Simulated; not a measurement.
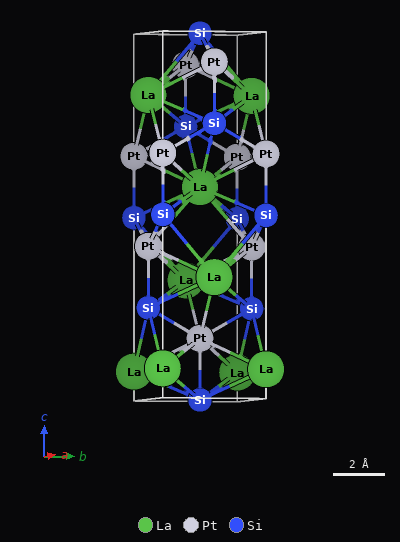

The input geometry (ball-and-stick view of the cell 2 times as large as that of the calculation, set on its symmetry axes, seen at an oblique angle). An atom can appear more than once, as a periodic image. Near neighbours in the periodic cell (some may lie outside the picture): La has 6 Pt at 3.20 to 3.29 Å and 6 Si at 3.25 to 3.28 Å; Pt has 6 La at 3.20 to 3.29 Å and 3 Si at 2.46 Å; Si has 6 La at 3.25 to 3.28 Å and 3 Pt at 2.46 Å.

LaPtSi: single-point calculation

System: LaPtSi (I4₁md, 6 atoms in the cell).
Method: DFT PBEsol, scalar-relativistic, plane waves, PAW, no spin polarisation.

The structure derives from a Materials Project entry.

Log
```
basis.fft_grid_basis auto: the FFT boxes are laid along the combinations [[1, 0, 1], [0, 1, 1], [0, 0, 1]] of the cell's own vectors, 4.284, 4.284 and 7.931 Å long. The dense box has 30×30×54 points. Along the cell's own vectors, as sized, it would have 54×54×54, 3.24 times as many. Of the 8 symmetry operations that the crystal satisfies within crystal.symmetry.tolerance (time reversal apart; of a slab, those that keep its plane) the dense box along the cell's own vectors carries 8, and the one as laid loses 6 of those. basis.fft_grid_basis: typed keeps the cell's own vectors: state it where this run's energies or levels are differenced outside the engine with another run's, or held beside a run that keeps those vectors.
Engine: dft, x86_64-unknown-linux-gnu
Pseudopotentials: kind: paw
Pseudopotential: La, paw, valence charge 11, recommended cutoff 420 eV (normal), La.paw
Pseudopotential: Pt, paw, valence charge 18, recommended cutoff 420 eV (normal), Pt.paw
Pseudopotential: Si, paw, valence charge 4, recommended cutoff 420 eV (normal), Si.paw
Functional definition: PBEsol
  exchange = pbesol_x
  correlation = pbesol_c
Crystal: 6 atoms, lattice volume = 134.518 Å³
Basis set: ecut = 420 eV, 2601 PW (Γ), FFT grids on a1+a3, a2+a3, a3, exchange–correlation on 60×60×108 points (8 copies of the dense FFT grid, shifted against one another)
Bands: 40, of which v1, the nominal top of the filled ones, is band 33 counted from 1 (32 counted from 0)
Symmetry: 8 space group operations
Space group: I41md (ITA 109), of the structure as read, at distance tolerance 5.1e-5 Å
k-points: 30 of 216 (time reversal used)
Non-local potential: La, projectors of the file, l = 0: 3, l = 1: 2, l = 2: 2, l = 3: 3
Non-local potential: Pt, projectors of the file, l = 0: 3, l = 1: 2, l = 2: 2, l = 3: 1
Non-local potential: Si, projectors of the file, l = 0: 2, l = 1: 2, l = 2: 2
PAW form: soft (Blöchl's): semilocal exchange-correlation on the pseudo side does not see the compensation charge
PAW frozen core: La, regenerated for the run's functional, and the local potential with it (the file was generated under x = pbe(κ = 0.804, μ = 0.2195149727645171), c = pbe(β = 0.06672455060314922))
PAW frozen core: Pt, regenerated for the run's functional, and the local potential with it (the file was generated under x = pbe(κ = 0.804, μ = 0.2195149727645171), c = pbe(β = 0.06672455060314922))
PAW frozen core: Si, regenerated for the run's functional, and the local potential with it (the file was generated under x = pbe(κ = 0.804, μ = 0.2195149727645171), c = pbe(β = 0.06672455060314922))
PAW one-centre angular grid: La, 590 points (default); XC on 64 Gauss nodes
PAW one-centre angular grid: Pt, 590 points (default); XC on 64 Gauss nodes
PAW one-centre angular grid: Si, 110 points (default); XC on 64 Gauss nodes
Initial density: superposition of atomic densities (neutral atoms: chi_scale 0, normalization atom), corrected by the library's trained network
Initial wavefunctions: pseudopotential atomic-orbital guess
Functional: x = pbesol(κ = 0.804, μ = 0.12345679012345678), c = pbesol(β = 0.046)
SCF iter   1: F=—  HF=-38340.021064 eV  |F-HF|=—  |Δ(HF+E_count)|=         —  Δρ=3.16e-3  dr2=9.27e-3  ethr=1.77e-3  ⟨swp⟩=6.6  Hψ=4976  notcnv=0
preconditioner: auto → Kerker (q_TF=auto, 2.423 Å⁻¹)  [metal: Δε(μ)=0.011 eV  Ē_g=8.377 eV  σ=0.100 eV  W_gap=0.06  n_scr=32 (ndim 8)  ℏωp=21.7 eV  f_vac=0.000  D(μ)=3.61/eV (n_scr^D=24)]
SCF iter   2: F=—  HF=-38340.021657 eV  |F-HF|=—  |Δ(HF+E_count)|=   5.93e-4  Δρ=1.89e-3  dr2=3.80e-3  ethr=1.41e-5  ⟨swp⟩=2.6  Hψ=2547  notcnv=0
SCF iter   3: F=—  HF=-38340.021421 eV  |F-HF|=—  |Δ(HF+E_count)|=   2.36e-4  Δρ=5.44e-4  dr2=5.29e-4  ethr=5.76e-6  ⟨swp⟩=2.0  Hψ=1705  notcnv=0
SCF iter   4: F=—  HF=-38340.021333 eV  |F-HF|=—  |Δ(HF+E_count)|=   8.76e-5  Δρ=2.04e-4  dr2=8.48e-5  ethr=8.02e-7  ⟨swp⟩=2.0  Hψ=1834  notcnv=0
SCF iter   5: F=—  HF=-38340.021313 eV  |F-HF|=—  |Δ(HF+E_count)|=   2.03e-5  Δρ=1.07e-4  dr2=2.08e-5  ethr=1.28e-7  ⟨swp⟩=1.9  Hψ=1548  notcnv=0
SCF iter   6: F=—  HF=-38340.021309 eV  |F-HF|=—  |Δ(HF+E_count)|=   3.77e-6  Δρ=1.63e-5  dr2=5.04e-7  ethr=3.14e-8  ⟨swp⟩=2.4  Hψ=1739  notcnv=0
SCF iter   7: F=-38340.021309 eV  HF=-38340.021309 eV  |F-HF|=2.50e-9  |Δ(HF+E_count)|=   2.37e-8  Δρ=3.34e-6  dr2=1.86e-8  ethr=1.52e-10  ⟨swp⟩=14.2  Hψ=6308  notcnv=0
SCF 1 converged in 7 iterations: F = -38340.021309 eV  dr2 = 1.86e-8
  greatest PAW one-centre occupation: 1.000 electrons in one spin orbital (limit 2), on the Pt atom at site 2 (counted from 0), in its partial waves of l = 0
SCF converged after 7 iterations
Free energy (F): -38340.021309 eV
Harris-Foulkes:  -38340.021309 eV  (|F-HF|=2.50e-9)
Internal energy: -38340.003218 eV  (E = F + TS)
E sigma→0 (E₀):  -38340.012264 eV
Entropy (-TS):   -0.018091 eV (-3.015 meV/atom)
Fermi energy:    13.116177 eV
--- Per-component energies (eV) ---
  E_band       = -609.401302
  E_kinetic    = 1741.774631
  E_local      = -5672.959929  (includes V_loc(G=0)·N_el)
  E_nonlocal   = 648.857255
  E_hartree    = 2194.082715
  E_xc         = -908.650425
  E_vxc        = -995.387005  (∫ρ·V_xc dr)
  E_paw        = -30288.672164  (= ΣΔE_a)
  E_vpaw       = -719.853619  (= ΣTr[D̂ρ^β])
  E_aug_tail   = 0.000391  (compensation charges beyond the density's cutoff)
  E_ewald      = -6055.411795
  E_core_change = 0.976103  (= ΣΔE_core)
  E_smearing   = -0.018091  (= −TS)
  E_closure    = -0.000000  (closes the sum)
  Σ components = -38340.021309   (vs F -38340.021309, Δ=0.00e0)
--- Forces (eV/Å), atoms counted from 1 ---
  atom   1  La    -0.00000000    -0.00000000    -0.04698669
  atom   2  La    -0.00000000     0.00000000    -0.04698669
  atom   3  Pt     0.00000000    -0.00000000     0.02176745
  atom   4  Pt     0.00000000     0.00000000     0.02176745
  atom   5  Si     0.00000000     0.00000000     0.02523188
  atom   6  Si    -0.00000000    -0.00000000     0.02523188
  max |Σ_I F_I| component: 2.53e-5 eV/Å
--- Stress (GPa, compression-positive) ---
       -4.035765       0.000000      -0.000000
        0.000000      -4.035765      -0.000000
       -0.000000      -0.000000      -4.443106
  P = ⅓ Tr σ = -4.1715 GPa (-41.715 kbar)
--- Band table (eV; the first three rows and the last of 30) ---
  k-point 0: bands = ["-85.4643", "-85.4643", "-39.7007", "-39.6994", "-39.6994", "-39.6989", "-39.5407", "-39.5407", "-19.2879", "-19.2533", "-3.3520", "-2.9356", "-2.9356", "-2.8929", "-2.8929", "-2.8732", "3.7247", "5.3692", "7.9234", "8.1872", "8.7860", "8.7860", "9.2410", "9.3627", "9.6448", "9.6965", "9.6965", "9.9011", "10.2509", "12.6829", "12.6829", "13.3146", "13.4481", "13.4481", "13.6771", "13.8184", "15.1601", "15.1601", "15.2363", "15.3033"]
  k-point 1: bands = ["-85.4643", "-85.4643", "-39.7006", "-39.6997", "-39.6996", "-39.6989", "-39.5409", "-39.5409", "-19.2773", "-19.2486", "-3.2892", "-3.0343", "-3.0017", "-2.9924", "-2.9609", "-2.8660", "4.2126", "5.3890", "8.0673", "8.3516", "8.5542", "9.0171", "9.2436", "9.3190", "9.5862", "9.7399", "9.8574", "9.9531", "10.3219", "11.7421", "11.9769", "12.6433", "13.1025", "13.7475", "14.2807", "14.5196", "14.8543", "15.1094", "15.1544", "15.2206"]
  k-point 2: bands = ["-85.4643", "-85.4643", "-39.7005", "-39.7003", "-39.6998", "-39.6991", "-39.5413", "-39.5412", "-19.2561", "-19.2409", "-3.1973", "-3.1718", "-3.1259", "-3.1109", "-3.0457", "-2.9025", "4.8674", "5.3722", "7.9302", "8.5513", "8.8391", "9.0367", "9.2919", "9.5038", "9.5768", "9.8766", "10.0640", "10.2910", "10.6230", "11.0504", "11.4488", "11.9549", "12.7240", "12.7786", "13.8041", "13.9516", "15.1469", "15.1874", "15.2165", "15.3138"]
  k-point 29: bands = ["-85.4643", "-85.4643", "-39.6998", "-39.6998", "-39.6994", "-39.6994", "-39.5407", "-39.5407", "-19.2707", "-19.2707", "-3.1249", "-3.1249", "-2.9524", "-2.9524", "-2.8757", "-2.8757", "4.4520", "4.4520", "8.0697", "8.0697", "8.6934", "8.6934", "9.3881", "9.3881", "9.7685", "9.7685", "9.8230", "9.8230", "11.4386", "11.4386", "12.6896", "12.6896", "13.4432", "13.4432", "13.8545", "13.8545", "15.1706", "15.1706", "15.3104", "15.3104"]
```

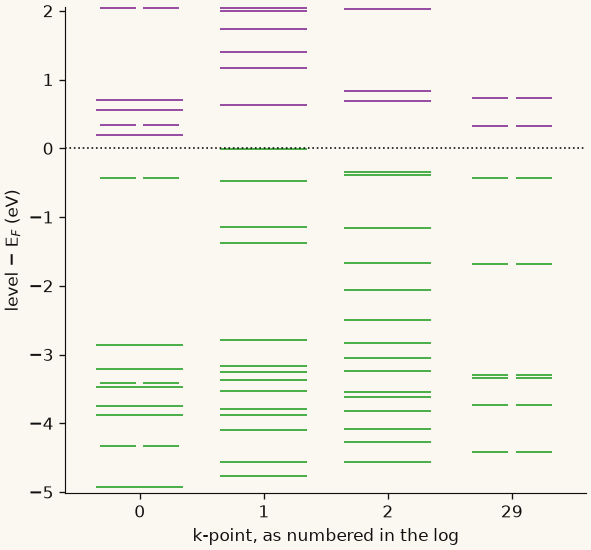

Kohn–Sham levels near the Fermi level (dotted) at the few k-points that the log prints; levels within 0.02 eV of each other stand side by side. The system is metallic on the full mesh.

This output came from the following input.

Input file
```yaml
crystal:
  lattice:
    - [-2.14195504, 2.14195504, 7.3299094]
    - [2.14195504, -2.14195504, 7.3299094]
    - [2.14195504, 2.14195504, -7.3299094]
  atoms:
    - { symbol: La, position: [0.07996413, 0.07996413, 0.0] }
    - { symbol: La, position: [0.82996413, 0.32996413, 0.5] }
    - { symbol: Pt, position: [0.66740911, 0.66740911, 0.0] }
    - { symbol: Pt, position: [0.41740911, 0.91740911, 0.5] }
    - { symbol: Si, position: [0.49962576, 0.49962576, 0.0] }
    - { symbol: Si, position: [0.24962576, 0.74962576, 0.5] }
basis:
  ecutwfc: 420
kpoints:
  mp_grid: { grid: [6, 6, 6] }
hamiltonian:
  xc: pbesol
scf:
  occupations: { method: gaussian, width: 0.1 }
output:
  forces: true
  stress: true
  eigenvalues: true
```

Launch command:
```bash
dft run input.yaml --threads 8 --pin off --max-ram 14336MiB --backend cpu --events-out ev --progress --plain --runs-dir out
```

Results in brief

```tsv
quantity	value
outcome	converged
space group (tolerance 0.01 Å)	I4₁md (109)
electrons treated	66
free energy	−38340.0213 eV
Fermi energy	13.116 eV
gap on the k-point mesh	none (metallic)
pressure	−4.17 GPa
largest force (length of the vector)	0.047 eV/Å
hardware	8 threads of AMD EPYC (Zen 5), 32 GiB of memory available, shared host
wall time	0.88 s (CPU time 5.8 s)
peak memory	0.65 GiB
```

Remarks

Spin–orbit coupling is left out, which matters for Pt.
